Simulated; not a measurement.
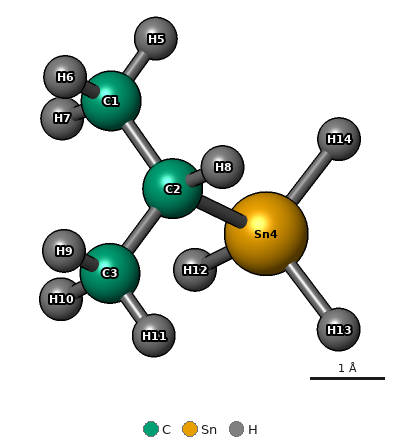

**Figure 1.** The structure as given in the input (ball-and-stick view, seen at a tilt; atoms are numbered from 1 in the order of the input). Sticks mark near contacts. Bond lengths as drawn: C–C 1.52 Å, C–H 1.09 to 1.10 Å, C–Sn 2.16 Å and H–Sn 1.71 Å.

**Run report: C3H10Sn, molecular dynamics**

- system: C3H10Sn, SMILES C[CH](C)[SnH3]
- method: RKS PBE/def2-SVP

The geometry comes from this level: PBE0-D4/def2-TZVP. Figures and captions count atoms from 1; the log counts them from 0 in places.

## The input
```yaml
crystal:
  periodic: [false, false, false]
  atoms:
    - {symbol: C, position_ang: [-0.758415, 0.868905, -1.059417]}
    - {symbol: C, position_ang: [0.352424, 0.335856, -0.167074]}
    - {symbol: C, position_ang: [0.284950, 0.924920, 1.233950]}
    - {symbol: Sn, position_ang: [0.307577, -1.824860, -0.093626]}
    - {symbol: H, position_ang: [-0.690977, 0.484548, -2.080279]}
    - {symbol: H, position_ang: [-0.718394, 1.963229, -1.115724]}
    - {symbol: H, position_ang: [-1.746498, 0.603984, -0.670211]}
    - {symbol: H, position_ang: [1.320161, 0.587355, -0.613485]}
    - {symbol: H, position_ang: [0.333709, 2.019693, 1.196490]}
    - {symbol: H, position_ang: [-0.652869, 0.662778, 1.733685]}
    - {symbol: H, position_ang: [1.105463, 0.580941, 1.868694]}
    - {symbol: H, position_ang: [-1.174116, -2.327489, 0.602653]}
    - {symbol: H, position_ang: [1.595790, -2.423586, 0.861023]}
    - {symbol: H, position_ang: [0.428293, -2.485275, -1.667980]}
basis:
  gaussian: {orbitals: def2-SVP}
hamiltonian: {xc: {name: PBE}}
md: {timestep: 0.5 fs, n_steps: 30, ensemble: nve, temperature: 1500, initial_velocities: maxwell_boltzmann, seed: 71}
```

Hardware: 4 threads of Arm Neoverse V2, 23 GiB of memory available, shared host.

Launched with:
```bash
dft run in.yaml --threads 4 --pin off --events-out ev --progress --plain --max-ram 10444MiB
```

## The program's output
```
Functional definition: PBE
  name "PBE"
  cite "Perdew, Burke & Ernzerhof, Phys. Rev. Lett. 77, 3865 (1996) doi:10.1103/PhysRevLett.77.3865"
  parent pbe
  parameter kappa = 0.804
  parameter beta = 0.06672455060314922
  exchange = pbe_x(kappa = kappa, mu = beta*pi^2/3)
  correlation = pbe_c(beta = beta)
1345 factors; their error is unknown
mean field evaluation 1: about -9084.5820 eV, gradient 6.9e1 eV
mean field evaluation 2: about -9053.9066 eV, gradient 1.2e2 eV
mean field evaluation 4: about -9097.0813 eV, gradient 1.0e1 eV
mean field evaluation 8: about -9097.3277 eV, gradient 2.2e-1 eV
mean field evaluation 16: about -9097.2851 eV, gradient 2.8e-4 eV
mean field -9097.28510286 eV, -334.3190611688 hartree, gradient 3.8e-5 eV, S^2 0.000000; 0 other end points of the search recorded, 0 dependent functions left out
the calculation of the forces begins
reference -9097.28514582 eV, -334.3190627477 hartree; 25, 25 occupied and 93, 93 virtual orbitals, 1345 factors
md step     0: t =     0.00 fs  T =  1500.0 K  F+E_penalty+E_count = -9097.28510286 eV  E_kin = 2.326680 eV  conserved = -9094.95842288 eV  (27 SCF iters)
these checks for a lower state are left out or cut short: starts, cluster_reference, orbital_swaps, neighbouring_geometries, increment
1345 factors; their error is unknown
mean field -9097.23577259 eV, -334.3172483147 hartree, gradient 1.8e-5 eV, S^2 0.000000; 0 other end points of the search recorded, 0 dependent functions left out
the calculation of the forces begins
reference -9097.23581542 eV, -334.3172498888 hartree; 25, 25 occupied and 93, 93 virtual orbitals, 1345 factors
md step     1: t =     0.50 fs  T =  1468.7 K  F+E_penalty+E_count = -9097.23577259 eV  E_kin = 2.278159 eV  conserved = -9094.95761380 eV  (29 SCF iters)
[... from here on the SCF iterations and repeated set-up lines of each step are left out, up to the last step ...]
md step     2: t =     1.00 fs  T =  1391.3 K  F+E_penalty+E_count = -9097.11373404 eV  E_kin = 2.158124 eV  conserved = -9094.95561045 eV  (28 SCF iters)
md step     3: t =     1.50 fs  T =  1286.8 K  F+E_penalty+E_count = -9096.94926295 eV  E_kin = 1.995939 eV  conserved = -9094.95332380 eV  (29 SCF iters)
md step     4: t =     2.00 fs  T =  1176.8 K  F+E_penalty+E_count = -9096.77702575 eV  E_kin = 1.825377 eV  conserved = -9094.95164830 eV  (29 SCF iters)
md step     5: t =     2.50 fs  T =  1077.7 K  F+E_penalty+E_count = -9096.62272460 eV  E_kin = 1.671691 eV  conserved = -9094.95103357 eV  (29 SCF iters)
md step     6: t =     3.00 fs  T =   996.1 K  F+E_penalty+E_count = -9096.49629624 eV  E_kin = 1.544998 eV  conserved = -9094.95129792 eV  (29 SCF iters)
md step     7: t =     3.50 fs  T =   930.0 K  F+E_penalty+E_count = -9096.39433764 eV  E_kin = 1.442471 eV  conserved = -9094.95186698 eV  (29 SCF iters)
md step     8: t =     4.00 fs  T =   874.3 K  F+E_penalty+E_count = -9096.30839734 eV  E_kin = 1.356172 eV  conserved = -9094.95222548 eV  (29 SCF iters)
md step     9: t =     4.50 fs  T =   825.5 K  F+E_penalty+E_count = -9096.23270732 eV  E_kin = 1.280518 eV  conserved = -9094.95218979 eV  (29 SCF iters)
md step    10: t =     5.00 fs  T =   783.5 K  F+E_penalty+E_count = -9096.16721770 eV  E_kin = 1.215330 eV  conserved = -9094.95188742 eV  (30 SCF iters)
md step    11: t =     5.50 fs  T =   750.7 K  F+E_penalty+E_count = -9096.11598452 eV  E_kin = 1.164397 eV  conserved = -9094.95158780 eV  (30 SCF iters)
md step    12: t =     6.00 fs  T =   729.6 K  F+E_penalty+E_count = -9096.08328493 eV  E_kin = 1.131737 eV  conserved = -9094.95154840 eV  (30 SCF iters)
md step    13: t =     6.50 fs  T =   720.7 K  F+E_penalty+E_count = -9096.06982638 eV  E_kin = 1.117910 eV  conserved = -9094.95191613 eV  (30 SCF iters)
md step    14: t =     7.00 fs  T =   720.8 K  F+E_penalty+E_count = -9096.07065730 eV  E_kin = 1.118004 eV  conserved = -9094.95265371 eV  (30 SCF iters)
md step    15: t =     7.50 fs  T =   723.7 K  F+E_penalty+E_count = -9096.07599091 eV  E_kin = 1.122532 eV  conserved = -9094.95345929 eV  (29 SCF iters)
md step    16: t =     8.00 fs  T =   723.5 K  F+E_penalty+E_count = -9096.07601448 eV  E_kin = 1.122258 eV  conserved = -9094.95375687 eV  (30 SCF iters)
md step    17: t =     8.50 fs  T =   719.7 K  F+E_penalty+E_count = -9096.06934719 eV  E_kin = 1.116360 eV  conserved = -9094.95298746 eV  (29 SCF iters)
md step    18: t =     9.00 fs  T =   721.4 K  F+E_penalty+E_count = -9096.07032955 eV  E_kin = 1.119019 eV  conserved = -9094.95131035 eV  (30 SCF iters)
md step    19: t =     9.50 fs  T =   744.7 K  F+E_penalty+E_count = -9096.10517117 eV  E_kin = 1.155074 eV  conserved = -9094.95009702 eV  (30 SCF iters)
md step    20: t =    10.00 fs  T =   799.7 K  F+E_penalty+E_count = -9096.19145902 eV  E_kin = 1.240471 eV  conserved = -9094.95098845 eV  (29 SCF iters)
md step    21: t =    10.50 fs  T =   877.7 K  F+E_penalty+E_count = -9096.31539954 eV  E_kin = 1.361431 eV  conserved = -9094.95396824 eV  (29 SCF iters)
md step    22: t =    11.00 fs  T =   951.3 K  F+E_penalty+E_count = -9096.43272685 eV  E_kin = 1.475628 eV  conserved = -9094.95709850 eV  (30 SCF iters)
md step    23: t =    11.50 fs  T =   991.5 K  F+E_penalty+E_count = -9096.49636932 eV  E_kin = 1.537936 eV  conserved = -9094.95843356 eV  (29 SCF iters)
md step    24: t =    12.00 fs  T =   984.7 K  F+E_penalty+E_count = -9096.48494176 eV  E_kin = 1.527418 eV  conserved = -9094.95752342 eV  (29 SCF iters)
md step    25: t =    12.50 fs  T =   938.0 K  F+E_penalty+E_count = -9096.41030035 eV  E_kin = 1.455019 eV  conserved = -9094.95528178 eV  (29 SCF iters)
md step    26: t =    13.00 fs  T =   871.4 K  F+E_penalty+E_count = -9096.30477707 eV  E_kin = 1.351709 eV  conserved = -9094.95306782 eV  (29 SCF iters)
md step    27: t =    13.50 fs  T =   805.5 K  F+E_penalty+E_count = -9096.20116792 eV  E_kin = 1.249352 eV  conserved = -9094.95181596 eV  (29 SCF iters)
md step    28: t =    14.00 fs  T =   752.3 K  F+E_penalty+E_count = -9096.11856615 eV  E_kin = 1.166944 eV  conserved = -9094.95162244 eV  (29 SCF iters)
md step    29: t =    14.50 fs  T =   714.5 K  F+E_penalty+E_count = -9096.06031924 eV  E_kin = 1.108341 eV  conserved = -9094.95197835 eV  (29 SCF iters)
these checks for a lower state are left out or cut short: starts, cluster_reference, orbital_swaps, neighbouring_geometries, increment
1345 factors; their error is unknown
mean field -9096.02106681 eV, -334.2726087009 hartree, gradient 1.9e-5 eV, S^2 0.000000; 0 other end points of the search recorded, 0 dependent functions left out
the calculation of the forces begins
reference -9096.02111001 eV, -334.2726102884 hartree; 25, 25 occupied and 93, 93 virtual orbitals, 1345 factors
1345 factors; their error is unknown
mean field evaluation 256: about -9096.0709 eV, gradient 2.4e-1 eV
mean field -9096.02106681 eV, -334.2726087009 hartree, gradient 2.2e-5 eV, S^2 0.000000; 1 other end points of the search recorded, 0 dependent functions left out
the calculation of the forces begins
reference -9096.02111001 eV, -334.2726102884 hartree; 25, 25 occupied and 93, 93 virtual orbitals, 1345 factors
md step    30: t =    15.00 fs  T =   689.0 K  F+E_penalty+E_count = -9096.02106681 eV  E_kin = 1.068741 eV  conserved = -9094.95232542 eV  (31 SCF iters)
```

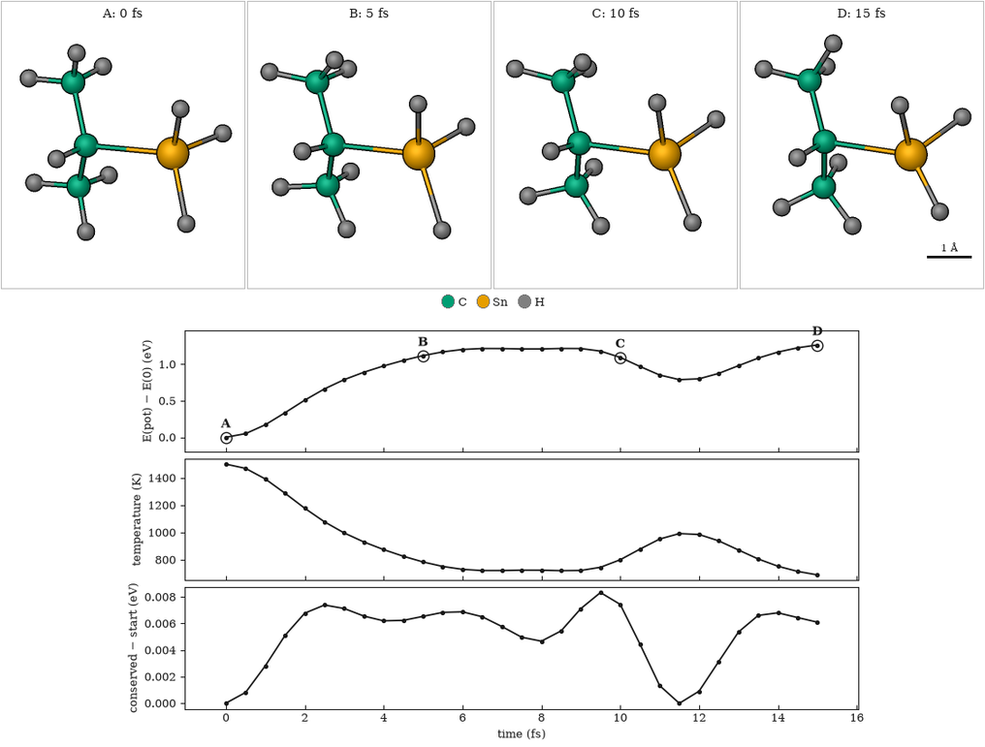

**Figure 2.** Frames of the molecular dynamics (ball-and-stick, seen at a tilt) above the curves, on which the letters mark them. The trajectory kept here has 31 frames over 15 fs. The temperature starts at 1500 K, ranges from 689 to 1500 K and averages 813 K over the second half. The potential energy ends 1.264 eV above its first value. The conserved quantity stays within 0.0083 eV. After an unweighted best fit of the last frame on the first, the root-mean-square displacement is 0.36 Å, and H5 has moved furthest (0.58 Å).

```
Total energy: -9096.02111001 eV, -334.2726102884 hartree
Atom 0 at    -0.824222     0.933206    -1.075888 Å, force    -1.524161    -2.783601    -2.805686 eV/Å
Atom 1 at     0.289277     0.343485    -0.253041 Å, force     1.633639    -0.402531     0.515143 eV/Å
Atom 2 at     0.302930     0.754805     1.203181 Å, force    -0.237161     0.025084     0.618163 eV/Å
Atom 3 at     0.324672    -1.809496    -0.071242 Å, force    -3.410575     0.596146    -2.413104 eV/Å
Atom 4 at    -1.089661     0.167755    -2.067471 Å, force     0.662536     1.834748     2.367113 eV/Å
Atom 5 at    -0.583868     1.865523    -1.578423 Å, force     0.256250     0.821720    -0.097329 eV/Å
Atom 6 at    -1.828561     1.032961    -0.570773 Å, force     0.700923    -0.074213     0.027153 eV/Å
Atom 7 at     1.319009     0.516484    -0.698298 Å, force    -0.780909     0.096635    -0.012853 eV/Å
Atom 8 at     0.879635     1.650284     1.389318 Å, force     0.056304     1.298116     0.143304 eV/Å
Atom 9 at    -0.764525     0.869416     1.451557 Å, force    -0.049959     0.308660     0.708238 eV/Å
Atom 10 at     0.761455     0.048098     1.934736 Å, force    -0.178306    -0.162910    -0.237380 eV/Å
Atom 11 at    -1.376680    -2.357864     0.286125 Å, force     0.848897     0.246290     0.002164 eV/Å
Atom 12 at     1.339928    -2.727015     0.690493 Å, force     1.912568    -1.294453     1.545371 eV/Å
Atom 13 at     0.452930    -2.038955    -1.771282 Å, force     0.109954    -0.509692    -0.360295 eV/Å
Dipole moment:     0.175107     0.220154     0.179630 e Å
```

## Trajectory as extended XYZ (Å, eV, eV/Å), 7 of the 31 frames kept, from step=0 to step=30
```
14
Properties=species:S:1:pos:R:3:forces:R:3 step=0 time_fs=0.0 energy=-9097.28510 temperature=1500.0
C    -0.7584    0.8689   -1.0594    0.2105  -0.1249   0.1106
C     0.3524    0.3359   -0.1671   -0.2610   0.1232   0.1158
C     0.2849    0.9249    1.2340    0.0576  -0.1330  -0.2262
Sn    0.3076   -1.8249   -0.0936    0.0347  -0.1830  -0.0114
H    -0.6910    0.4845   -2.0803    0.0101  -0.1729  -0.5288
H    -0.7184    1.9632   -1.1157    0.0011   0.5445  -0.0447
H    -1.7465    0.6040   -0.6702   -0.5101  -0.1132   0.1741
H     1.3202    0.5874   -0.6135    0.5010   0.0976  -0.2304
H     0.3337    2.0197    1.1965    0.0245   0.5459   0.0065
H    -0.6529    0.6628    1.7337   -0.4643  -0.1108   0.2746
H     1.1055    0.5809    1.8687    0.4083  -0.1517   0.3463
H    -1.1741   -2.3275    0.6027   -0.2428  -0.0899   0.1142
H     1.5958   -2.4236    0.8610    0.2121  -0.1108   0.1601
H     0.4283   -2.4853   -1.6680    0.0183  -0.1210  -0.2607
14
Properties=species:S:1:pos:R:3:forces:R:3 step=5 time_fs=2.5 energy=-9096.62272 temperature=1077.7
C    -0.7722    0.9105   -1.0497    0.1835  -5.0380  -1.8703
C     0.3431    0.3242   -0.1754   -0.1608   0.8129  -0.5249
C     0.2804    0.8891    1.2144    0.6395  -1.3175   0.4391
Sn    0.3095   -1.8208   -0.0890    1.6601  -0.7544  -0.3476
H    -0.6083    0.2652   -2.0965   -0.9638   1.9210   1.9241
H    -0.7123    1.9438   -1.2207    0.2192   2.1816  -0.3787
H    -1.7582    0.6269   -0.6064    0.0257   0.2472  -0.3809
H     1.2783    0.5816   -0.7251    0.2283  -0.0348   0.5209
H     0.3957    1.9393    1.1823    0.5422   2.0046   0.1529
H    -0.6738    0.7425    1.7210   -0.7286  -0.3944   0.0986
H     1.0428    0.4132    1.8563    0.2293   0.3108   0.2883
H    -1.1544   -2.3000    0.5007   -1.0743  -0.4249   0.5410
H     1.6723   -2.5663    0.9154   -0.8684   0.5430  -0.6328
H     0.4198   -2.3898   -1.7398    0.0680  -0.0573   0.1703
14
Properties=species:S:1:pos:R:3:forces:R:3 step=10 time_fs=5.0 energy=-9096.16722 temperature=783.5
C    -0.7850    0.9302   -1.0489    0.3318  -3.2112  -2.1493
C     0.3330    0.3166   -0.1863    0.0902   1.3767  -1.0510
C     0.2788    0.8484    1.1973    0.6334   0.7730   1.7999
Sn    0.3122   -1.8171   -0.0846    1.6574  -1.3428  -0.6347
H    -0.5804    0.1527   -2.0114   -1.3960   2.4522   1.4144
H    -0.6955    2.0259   -1.3417    0.0337  -0.9124   0.3279
H    -1.7701    0.6639   -0.5638    0.2742   0.4760  -0.6452
H     1.2503    0.5738   -0.8065   -0.0545  -0.1757   1.0995
H     0.4858    1.9558    1.1777    0.3071  -0.4083   0.3803
H    -0.7306    0.8002    1.7113    0.4170  -0.3581  -0.5949
H     0.9926    0.2648    1.8597   -0.2702   0.9284  -0.0856
H    -1.1936   -2.2960    0.4286   -0.8991  -0.4061   0.4930
H     1.7004   -2.6781    0.9346   -1.2171   0.8664  -0.8703
H     0.4152   -2.2981   -1.8019    0.0923  -0.0581   0.5159
14
Properties=species:S:1:pos:R:3:forces:R:3 step=15 time_fs=7.5 energy=-9096.07599 temperature=723.7
C    -0.7962    0.9338   -1.0583    0.4202  -0.3031  -0.6590
C     0.3231    0.3157   -0.2020   -0.1223   1.4285  -0.5583
C     0.2804    0.8112    1.1888    0.5991   2.2790   2.0468
Sn    0.3157   -1.8141   -0.0804    0.4750  -1.7901  -0.7401
H    -0.6328    0.1773   -1.8510   -1.1419   0.7575  -1.2661
H    -0.6762    2.0653   -1.4442   -0.0967  -2.2135   0.9236
H    -1.7688    0.7278   -0.5571   -0.0805   0.4072  -0.3615
H     1.2225    0.5566   -0.8261    0.3306  -0.0800   0.8900
H     0.5931    1.9555    1.1949   -0.1981  -1.7385   0.4279
H    -0.7661    0.8362    1.6691    0.9173  -0.3446  -0.7079
H     0.9292    0.1689    1.8602   -0.1801   0.9377  -0.0250
H    -1.2825   -2.3149    0.3848    0.0900  -0.1010   0.1882
H     1.6578   -2.7394    0.9032   -1.1098   0.9189  -0.7744
H     0.4160   -2.2104   -1.8344    0.0972  -0.1581   0.6156
14
Properties=species:S:1:pos:R:3:forces:R:3 step=20 time_fs=10.0 energy=-9096.19146 temperature=799.7
C    -0.8053    0.9363   -1.0696    0.3312   1.9482   2.4703
C     0.3126    0.3218   -0.2204   -0.4777   0.8821   0.2822
C     0.2851    0.7847    1.1901    0.6883   2.2220   0.9715
Sn    0.3195   -1.8120   -0.0767   -0.9636  -1.5760  -1.0825
H    -0.7516    0.2313   -1.7767   -0.7038  -2.5403  -4.4807
H    -0.6614    1.9842   -1.4957    0.0686  -0.8717   0.6049
H    -1.7724    0.8159   -0.5707   -0.4576   0.2716   0.1533
H     1.2159    0.5354   -0.7949    0.9202   0.1393   0.2212
H     0.6907    1.8612    1.2373   -0.2734  -0.9312   0.3771
H    -0.7534    0.8522    1.5883    0.0998  -0.1978  -0.0829
H     0.8572    0.1255    1.8614    0.3000   0.2277   0.4242
H    -1.3674   -2.3402    0.3529    0.8550   0.1550  -0.0093
H     1.5511   -2.7475    0.8273   -0.4831   0.5817  -0.2938
H     0.4226   -2.1323   -1.8314    0.0961  -0.3107   0.4444
14
Properties=species:S:1:pos:R:3:forces:R:3 step=25 time_fs=12.5 energy=-9096.41030 temperature=938.0
C    -0.8132    0.9436   -1.0721   -0.6483  -4.3896  -0.3517
C     0.3001    0.3322   -0.2377    0.2735   0.1766   0.3891
C     0.2931    0.7686    1.1962    0.4140   0.3008   0.0351
Sn    0.3227   -1.8106   -0.0735   -2.5960  -0.4445  -1.8597
H    -0.9132    0.1811   -1.9176   -0.2851   0.9296   0.1579
H    -0.6398    1.8645   -1.5181    0.6724   2.5502  -0.8646
H    -1.7994    0.9203   -0.5774   -0.0696   0.1482   0.2509
H     1.2581    0.5214   -0.7477    0.3639   0.1596   0.0258
H     0.7760    1.7200    1.3025    0.3937   1.4249   0.3773
H    -0.7365    0.8574    1.5030   -0.9341   0.1266   0.6224
H     0.8007    0.0960    1.8859    0.3369  -0.3845   0.4752
H    -1.4037   -2.3569    0.3211    1.0972   0.2731  -0.0619
H     1.4195   -2.7243    0.7368    0.8892  -0.4361   0.7522
H     0.4349   -2.0728   -1.8028    0.0925  -0.4350   0.0521
14
Properties=species:S:1:pos:R:3:forces:R:3 step=30 time_fs=15.0 energy=-9096.02107 temperature=689.0
C    -0.8242    0.9332   -1.0759   -1.5242  -2.7836  -2.8057
C     0.2893    0.3435   -0.2530    1.6336  -0.4025   0.5151
C     0.3029    0.7548    1.2032   -0.2372   0.0251   0.6182
Sn    0.3247   -1.8095   -0.0712   -3.4106   0.5961  -2.4131
H    -1.0897    0.1678   -2.0675    0.6625   1.8347   2.3671
H    -0.5839    1.8655   -1.5784    0.2562   0.8217  -0.0973
H    -1.8286    1.0330   -0.5708    0.7009  -0.0742   0.0272
H     1.3190    0.5165   -0.6983   -0.7809   0.0966  -0.0129
H     0.8796    1.6503    1.3893    0.0563   1.2981   0.1433
H    -0.7645    0.8694    1.4516   -0.0500   0.3087   0.7082
H     0.7615    0.0481    1.9347   -0.1783  -0.1629  -0.2374
H    -1.3767   -2.3579    0.2861    0.8489   0.2463   0.0022
H     1.3399   -2.7270    0.6905    1.9126  -1.2945   1.5454
H     0.4529   -2.0390   -1.7713    0.1100  -0.5097  -0.3603
```

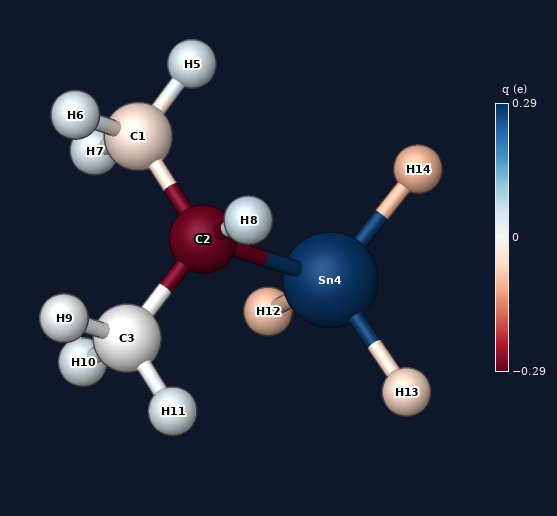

**Figure 3.** Mulliken charges, as the colour of each atom (ball-and-stick view, seen at a tilt; atoms are numbered from 1 in the order of the input). By element: C −0.28 to 0.00, Sn +0.28 and H −0.09 to +0.05 e.

## Key numbers

| quantity | value |
| --- | --- |
| outcome | finished |
| mean temperature over the second half | 813 K |
| trajectory | 30 steps, 15 fs |
| ensemble | nve |
| temperature in the input | 1500 K |
| time step | 0.5 fs |
| potential energy (last step) | −9096.0211 eV |
| SCF solution under orbital rotations (last step) | stable |
| largest force (length of the vector) (last step) | 4.236 eV/Å |
| dipole moment (last step) | 1.60 D |
| wall time | 35 s (CPU time 2.2 min) |
| peak memory | 0.16 GiB |

So short a trajectory is not equilibrated.
